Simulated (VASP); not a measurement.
# A VASP study of B2Ru (r2SCAN): structure first, properties next

Aim: relax B2Ru with r2SCAN, compute its properties on that cell and hold them against experiment. The steps: full relaxation (r2SCAN), single point with fields (r2SCAN), bands along the symmetry lines (r2SCAN), density of states (r2SCAN), vibrations at Γ (r2SCAN), electric field gradients (r2SCAN) and a single point (r2SCAN), changed input. The start is a cell from a database of measured crystal structures.

Method: r2SCAN; plane waves and PAW (B, Ru_pv), in VASP 6.6.1.

**Measured values to reproduce.**

For RuB2, orthorhombic (polycrystalline powder), “Superconducting and normal state properties of the layered boride OsB2” (2006, arxiv:cond-mat/0612605) gives, by powder XRD, Rietveld: lattice constant a 4.6457 ± 0.0005 Å; lattice constant b 2.8657 ± 0.0003 Å; lattice constant c 4.0462 ± 0.0004 Å.

This is a report of a sequence of runs, with most program output left out.

## Step 1: The structure

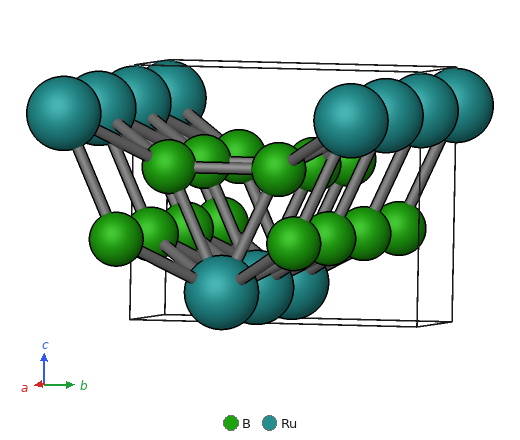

Start, viewed slightly off an axis; boron green, ruthenium teal. 3×1×1 cells are drawn. Some periodic images of atoms are drawn too.

## Step 2: Full relaxation (r2SCAN)

The start need not lie at this functional's minimum. ISIF = 3 frees volume, shape and positions, and EDIFFG sets the threshold on forces and stress at which the search stops. r2SCAN adds the kinetic-energy density, costs more than a GGA and is run with LASPH.

INCAR

```
SYSTEM = B2Ru
PREC = Accurate
ENCUT = 420
EDIFF = 1E-06
NELM = 100
ISMEAR = 0
SIGMA = 0.05
LREAL = .FALSE.
ALGO = Normal
METAGGA = R2SCAN
LASPH = .TRUE.
NBANDS = 26
LORBIT = 11
LWAVE = .FALSE.
LCHARG = .FALSE.
KPAR = 4
IBRION = 2
NSW = 60
ISIF = 3
EDIFFG = -0.01
```

POSCAR

```
B2Ru
1.0
    2.8650000000      0.0000000000      0.0000000000
    0.0000000000      4.6450000000      0.0000000000
    0.0000000000      0.0000000000      4.0450000000
B Ru
4 2
Direct
    0.0000000000      0.8090000000      0.3610000000
    0.0000000000      0.1910000000      0.3610000000
    0.5000000000      0.3090000000      0.6390000000
    0.5000000000      0.6910000000      0.6390000000
    0.0000000000      0.0000000000      0.8492000000
    0.5000000000      0.5000000000      0.1508000000
```

KPOINTS

```
Automatic mesh
0
Gamma
8 5 6
0 0 0
```

PAW data sets: B and Ru_pv (PBE family, release 64).

Launch:

```
$ mpirun -np 4 vasp_std
```

The job ended after 2.8 min (4 MPI ranks of Intel Xeon 6975P-C (Granite Rapids), shared host; peak memory 0.73 GiB).

The k-mesh is coarse for a metal. The PAW data sets were made with PBE, which is usual practice but a small mismatch for other functionals. The run keeps the 8 symmetry operations of its start, so it cannot find a distortion of lower symmetry.

Relaxation path:

```csv
step,energy less that of the first step (eV),largest force (eV/Å),pressure (GPa),volume (Å³)
1,0.0000,0.5117,-0.55,53.83
2,-0.0199,0.4454,2.08,53.59
3,-0.0252,0.1578,1.14,53.67
4,-0.0276,0.0271,-1.60,54.10
5,-0.0282,0.0361,-0.77,53.96
6,-0.0303,0.0258,-0.05,53.85
7,-0.0303,0.0304,0.05,53.83
8,-0.0304,0.0093,-0.01,53.85
```

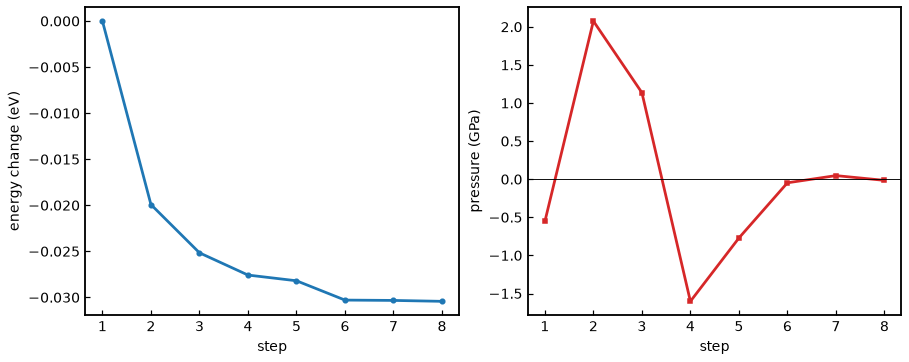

Energy and pressure along the relaxation.

```
conventional cell, symmetrised  before  after  change
                         a (Å)   2.865  2.875  +0.3 %
                         b (Å)   4.645  4.641  -0.1 %
                         c (Å)   4.045  4.036  -0.2 %
              volume (Å³/atom)    8.97   8.97  +0.0 %
```

The atoms that moved most (Å, as changes of fractional coordinates times the final cell):

| atom | dx | dy | dz | length |
| --- | --- | --- | --- | --- |
| B4 | 0.000 | 0.026 | -0.007 | 0.027 |
| B1 | 0.000 | -0.026 | 0.007 | 0.027 |
| B3 | 0.000 | -0.026 | -0.007 | 0.027 |
| B2 | 0.000 | 0.026 | 0.007 | 0.027 |
| Ru6 | 0.000 | 0.000 | 0.008 | 0.008 |
| Ru5 | 0.000 | 0.000 | -0.008 | 0.008 |

The relaxed structure:

```xyz
6
Lattice="2.8749 0.0000 0.0000 0.0000 4.6415 0.0000 0.0000 0.0000 4.0356" Properties=species:S:1:pos:R:3 pbc="T T T"
B     0.0000    3.7285    1.4638
B     0.0000    0.9130    1.4638
B     1.4374    1.4078    2.5717
B     1.4374    3.2337    2.5717
Ru    0.0000    0.0000    3.4190
Ru    1.4374    2.3207    0.6166
```

Numbers from this step:

```yaml
electrons: 40
bands: 26
irreducible_k_points: 60
symmetry_operations: 8
free_energy_toten: -82.0866 eV
energy_at_zero_smearing: -82.0860 eV
fermi_energy: 10.64 eV
pressure: -0.01466 GPa
metallic: yes
scf_cycles_over_all_ionic_steps: 60
```

It ends with a largest force of 0.009 eV/Å and a pressure of -0.01 GPa. The volume lies +0.0 % from that of the database's start.

## Step 3: Single point with fields (r2SCAN)

A single point on the relaxed cell gives a clean self-consistent state, with density, ELF and potential written out.

Edit INCAR of step 2 so:

```diff
@@ -14,7 +14,5 @@
 LWAVE = .FALSE.
-LCHARG = .FALSE.
-KPAR = 4
-IBRION = 2
-NSW = 60
-ISIF = 3
-EDIFFG = -0.01
+LCHARG = .TRUE.
+ISIF = 2
+LELF = .TRUE.
+LVHAR = .TRUE.
```

POSCAR

```
B2Ru
1.0
    2.8748617088      0.0000000000      0.0000000000
    0.0000000000      4.6414754520      0.0000000000
    0.0000000000      0.0000000000      4.0355894468
B Ru
4 2
Direct
    0.0000000000      0.8032985580      0.3627339117
    0.0000000000      0.1967014420      0.3627339117
    0.5000000000      0.3032985580      0.6372660883
    0.5000000000      0.6967014420      0.6372660883
    0.0000000000      0.0000000000      0.8472097113
    0.5000000000      0.5000000000      0.1527902887
```

KPOINTS is that of step 2.

Launch:

```
$ mpirun -np 4 vasp_std
```

The job ended after 40 s (4 MPI ranks; peak memory 0.51 GiB).

This step gave:

| Item | Value |
| --- | --- |
| SCF cycles | 14 |
| bands | 28 |
| pressure | -0.01368 GPa |

Valence electrons inside each PAW sphere by angular momentum. Sphere charges, by row:

| atom | s (e) | p (e) | d (e) | tot (e) |
| --- | --- | --- | --- | --- |
| B1 | 0.7 | 1.191 | 0 | 1.891 |
| B2 | 0.7 | 1.191 | 0 | 1.891 |
| B3 | 0.7 | 1.191 | 0 | 1.891 |
| B4 | 0.7 | 1.191 | 0 | 1.891 |
| Ru5 | 0.38 | 6.408 | 6.127 | 12.91 |
| Ru6 | 0.38 | 6.408 | 6.127 | 12.91 |

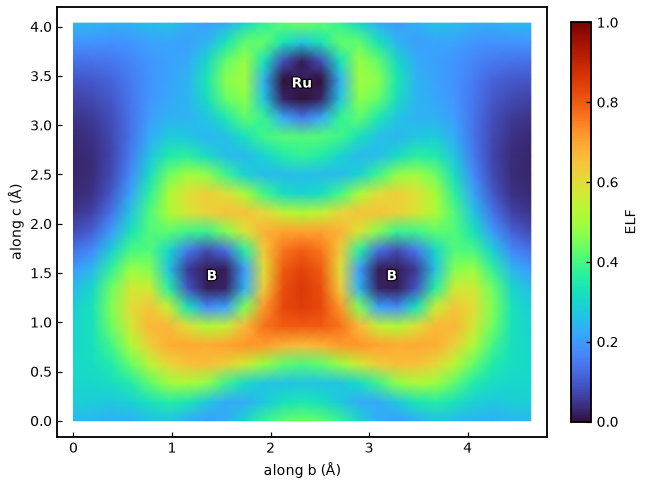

ELF in the bc plane at fractional x = 0.000, with atoms of B and Ru within 0.2 Å of it. It is the smooth field of the valence electrons, not physical close to the nuclei. The map starts off the cell's origin, so that atoms lie inside it.

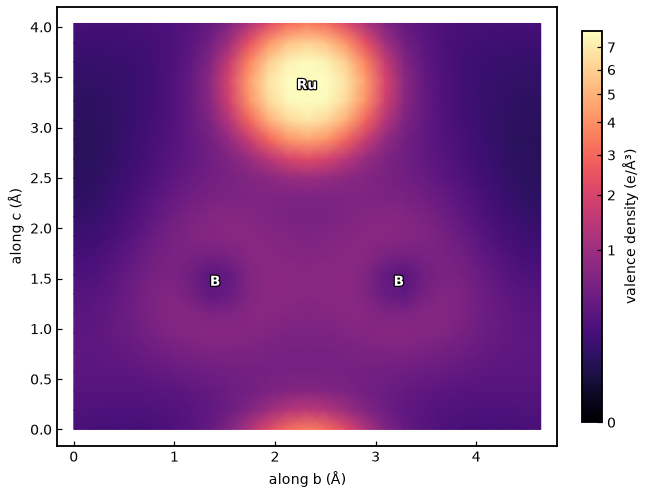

Valence density in the bc plane at fractional x = 0.000, with atoms of B and Ru within 0.2 Å of it. It is the smooth field of the valence electrons, not physical close to the nuclei. The map starts off the cell's origin, so that atoms lie inside it. The colour scale is stretched toward low values.

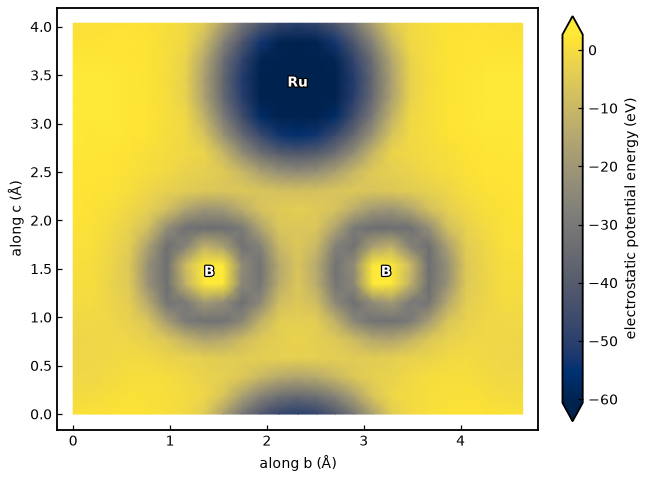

Electrostatic potential energy in the bc plane at fractional x = 0.000, with atoms of B and Ru within 0.2 Å of it. With pseudopotentials it is smooth inside the atoms' cores, unlike the true potential. The map starts off the cell's origin, so that atoms lie inside it.

In this run the pressure is -0.01 GPa, small enough to go on.

## Step 4: Bands along the symmetry lines (r2SCAN)

Levels along the symmetry lines show where the bands peak and cross; KPOINTS_OPT computes them in the converged potential.

INCAR

```
SYSTEM = B2Ru
PREC = Accurate
ENCUT = 420
EDIFF = 1E-06
NELM = 100
ISMEAR = 0
SIGMA = 0.05
LREAL = .FALSE.
ALGO = Normal
METAGGA = R2SCAN
LASPH = .TRUE.
NBANDS = 36
LORBIT = 11
LWAVE = .FALSE.
LCHARG = .FALSE.
KPAR = 4
```

POSCAR is that of step 3.

KPOINTS is that of step 3.

KPOINTS_OPT

```
Line mode
16
Line-mode
Reciprocal
  0.00000000   0.00000000   0.00000000 GAMMA
 -0.50000000   0.00000000   0.00000000 X

 -0.50000000   0.00000000   0.00000000 X
 -0.50000000   0.00000000  -0.50000000 S

 -0.50000000   0.00000000  -0.50000000 S
  0.00000000   0.00000000  -0.50000000 Y

  0.00000000   0.00000000  -0.50000000 Y
  0.00000000   0.00000000   0.00000000 GAMMA

  0.00000000   0.00000000   0.00000000 GAMMA
  0.00000000  -0.50000000   0.00000000 Z

  0.00000000  -0.50000000   0.00000000 Z
 -0.50000000  -0.50000000   0.00000000 U

 -0.50000000  -0.50000000   0.00000000 U
 -0.50000000  -0.50000000  -0.50000000 R

 -0.50000000  -0.50000000  -0.50000000 R
  0.00000000  -0.50000000  -0.50000000 T

  0.00000000  -0.50000000  -0.50000000 T
  0.00000000  -0.50000000   0.00000000 Z

  0.00000000   0.00000000  -0.50000000 Y
  0.00000000  -0.50000000  -0.50000000 T

 -0.50000000  -0.50000000   0.00000000 U
 -0.50000000   0.00000000   0.00000000 X

 -0.50000000   0.00000000  -0.50000000 S
 -0.50000000  -0.50000000  -0.50000000 R
```

Launch:

```
$ mpirun -np 4 vasp_std
```

It took 1.9 min on 4 MPI ranks; peak memory 0.93 GiB; 7.5 min of CPU time.

Spin-orbit coupling is off here; it would split degenerate levels.

Numbers from this step:

```yaml
scf_cycles: 13
bands: 36
pressure: -0.004538 GPa
```

The electronic bands at the labelled points (eV, zero at the Fermi level; # counts the bands kept):

```
    point     #9    #10    #11    #12    #13    #14   #15   #16
        Γ  -3.19  -2.36  -2.02  -1.33  -0.05   1.85  4.29  4.33
        X  -2.46  -2.46   0.47   0.47   1.73   1.73  1.77  1.77
        S  -3.20  -3.20  -0.26  -0.26  -0.21  -0.21  1.02  1.02
        Y  -2.85  -2.74  -2.12  -2.02  -0.65   0.88  2.92  4.27
        Γ  -3.19  -2.36  -2.02  -1.33  -0.05   1.85  4.29  4.33
        Z  -3.09  -3.09  -2.49  -2.49   2.38   2.38  2.64  2.64
        U  -3.91  -3.91  -0.42  -0.42   1.49   1.49  3.53  3.53
        R  -3.40  -3.40  -2.73  -2.73   0.85   0.85  1.10  1.10
        T  -2.87  -2.87  -1.57  -1.57   0.37   0.37  2.79  2.79
        Z  -3.09  -3.09  -2.49  -2.49   2.38   2.38  2.64  2.64
jump to Y  -2.85  -2.74  -2.12  -2.02  -0.65   0.88  2.92  4.27
        T  -2.87  -2.87  -1.57  -1.57   0.37   0.37  2.79  2.79
jump to U  -3.91  -3.91  -0.42  -0.42   1.49   1.49  3.53  3.53
        X  -2.46  -2.46   0.47   0.47   1.73   1.73  1.77  1.77
jump to S  -3.20  -3.20  -0.26  -0.26  -0.21  -0.21  1.02  1.02
        R  -3.40  -3.40  -2.73  -2.73   0.85   0.85  1.10  1.10
```

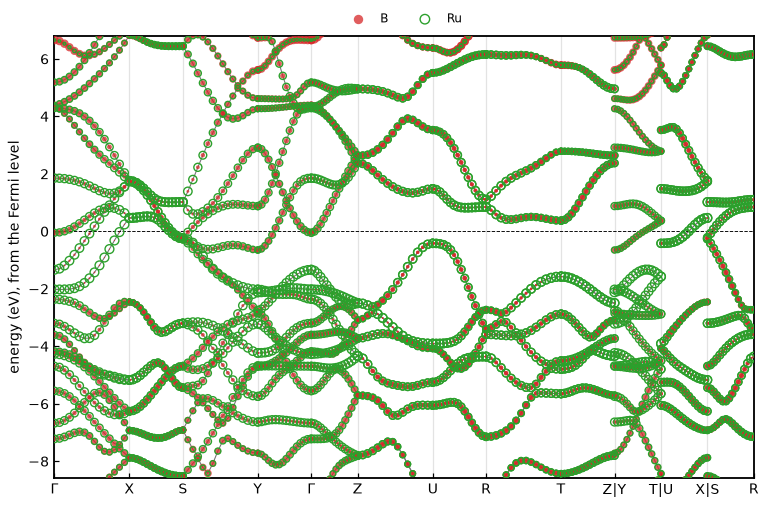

Electronic bands along the path; dots are coloured as in the legend, and their area grows with the weight.

There is no gap at this level.

## Step 5: Density of states (r2SCAN)

Here the states are counted by energy and projected on the atoms. The mesh is finer than in the run before.

Edit INCAR of step 4 so:

```diff
@@ -5,3 +5,3 @@
 NELM = 100
-ISMEAR = 0
+ISMEAR = -5
 SIGMA = 0.05
@@ -16 +16,2 @@
 KPAR = 4
+NEDOS = 2001
```

POSCAR is that of step 4.

KPOINTS

```
Automatic mesh
0
Gamma
11 7 8
0 0 0
```

Launch:

```
$ mpirun -np 4 vasp_std
```

Elapsed: 90 s, on 4 MPI ranks; peak memory 0.99 GiB; 5.9 min of CPU time.

With tetrahedra the forces and stress of a metal are not exact derivatives of the energy.

This step gave:

```
SCF cycles             : 15
irreducible k-points   : 120
free energy (TOTEN)    : -82.0792 eV
Fermi energy           : 10.59 eV
pressure               : 0.03785 GPa
DOS at the Fermi level : 1.055 states/eV/cell
```

The density of states has structure finer than the step of the table below, so its rows give means over 1 eV, whole bins alone (the curve runs from -12.0 to 6.83 eV). Peaks (eV: height): total -5.9: 3.78, -5.3: 4.78, -4.2: 5.08, -3.6: 6.11; Ru d -5.3: 2.34, -4.2: 2.68, -3.5: 3.04, 0.7: 2.05; B p -5.9: 0.826, -5.3: 1.07, -4.2: 1.03, -3.6: 1.22; Ru p -4.2: 0.205, -3.6: 0.367, 2.6: 0.0762, 5.5: 0.0866; B s -10.8: 0.432, -8.9: 0.557, 4.0: 0.0942, 5.0: 0.293.

States under -12.0 eV and over 6.8 eV are left out. The density of states by energy, zero at the Fermi level; means over each step; values in states/eV/cell:

```csv
energy (eV),total,Ru d,B p,Ru p,B s,Ru s
-11,1.02,0.143,0.116,0.0324,0.383,0.0407
-10,0.909,0.165,0.115,0.0271,0.303,0.0333
-9,1.49,0.319,0.227,0.0511,0.395,0.0579
-8,1.51,0.428,0.246,0.0414,0.291,0.0793
-7,2.00,0.711,0.421,0.0457,0.161,0.123
-6,3.20,1.47,0.719,0.0784,0.103,0.107
-5,4.04,2.00,0.852,0.140,0.0938,0.0671
-4,4.42,2.30,0.877,0.193,0.0532,0.0406
-3,3.15,1.69,0.565,0.179,0.0394,0.0180
-2,2.29,1.69,0.240,0.0382,0.0113,0.00675
-1,1.32,0.948,0.149,0.0327,0.00904,0.00413
0,1.39,0.824,0.266,0.0337,0.0186,0.0230
1,2.73,1.63,0.517,0.0587,0.0708,0.0386
2,1.86,1.05,0.377,0.0598,0.0582,0.0119
3,1.52,0.700,0.403,0.0632,0.0583,0.00732
4,1.03,0.417,0.302,0.0347,0.0616,0.00927
5,1.91,0.654,0.452,0.0683,0.240,0.0460
6,1.90,0.582,0.510,0.0580,0.221,0.0568
```

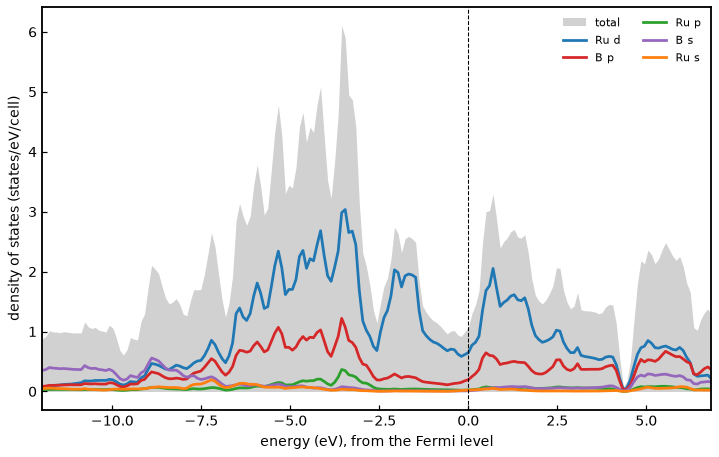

Density of states against energy.

The finer mesh and the other smearing move the Fermi level by -0.05 eV from the 8×5×6 run, one measure of the sampling error in the zero of the bands above. Of the states within 0.3 eV of the Fermi level, the largest shares in the PAW spheres are Ru d 60 % and B p 19 %. The rest lies in smaller channels or between the spheres.

## Step 6: Vibrations at Γ (r2SCAN)

Zone-centre modes test whether the atoms sit at a minimum within this cell. IBRION = 6 takes the force constants from differences of forces between displaced cells, so the forces must be tight.

INCAR

```
SYSTEM = B2Ru
PREC = Accurate
ENCUT = 420
EDIFF = 1E-08
NELM = 100
ISMEAR = 1
SIGMA = 0.2
LREAL = .FALSE.
ALGO = Normal
METAGGA = R2SCAN
LASPH = .TRUE.
NBANDS = 26
LORBIT = 11
LWAVE = .FALSE.
LCHARG = .FALSE.
KPAR = 4
IBRION = 6
NFREE = 2
POTIM = 0.015
ISIF = 2
NSW = 1
```

POSCAR is that of step 5.

KPOINTS

```
Automatic mesh
0
Gamma
10 7 8
0 0 0
```

Launch:

```
$ mpirun -np 4 vasp_std
```

Wall time 14 min (4 MPI ranks); peak memory 1.9 GiB.

The last energy, forces, stress and levels in OUTCAR belong to the last displaced cell, not to the cell of POSCAR.

Numbers from this step:

```yaml
bands: 26
pressure_of_the_cell: -0.007138 GPa
largest_force_of_the_cell: 0.05691 eV/Å
```

(Part 1 of 2 ends here.)

[Lines on the potential files, build, host, timing and source positions are cut from VASP's logs without a mark.]

[Logs are printed without paths, hosts, clocks, repeated set-up lines and the standing remarks that a program may print on its own settings, such as how far it seeks lower states.]

[Hosts, paths, dates, database ids (printed as entryN), source tags and the programs' standing remarks are cut or masked in the printed files.]

[A measured line is paired with the nearest computed mode of its activity, which favours agreement.]

[In band tables of VASP the shares of atoms and orbitals are scaled to a sum of 1 inside the atoms' spheres.]
